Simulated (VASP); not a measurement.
# Band structure of ZrSi₂, by element

ZrSi₂ (space group Cmcm, No. 63), with a = 3.802 Å, b = 15.118 Å and c = 3.767 Å. Calculated in VASP with the r²SCAN functional (8 × 8 × 8 k-points). The size of the dots shows how much of each state lies on each element, as shares of the weight projected on atoms.

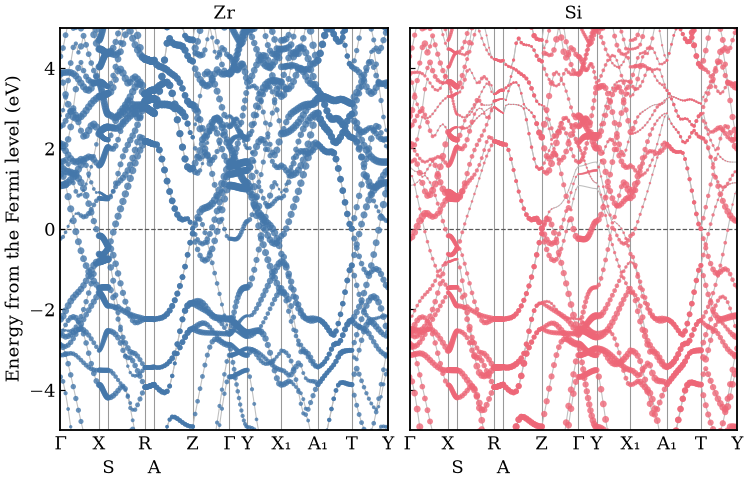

Within 0.3 eV of the Fermi level the states on these lines have 57 % of their weight on Zr and 43 % on Si.

The run (VASP, SCF and bands, r2SCAN, ZrSi2, 6 atoms, k-mesh 8×8×8, cutoff 400 eV) took 16 min on 4 MPI ranks of AMD EPYC 7R43 (Zen 3), shared host.
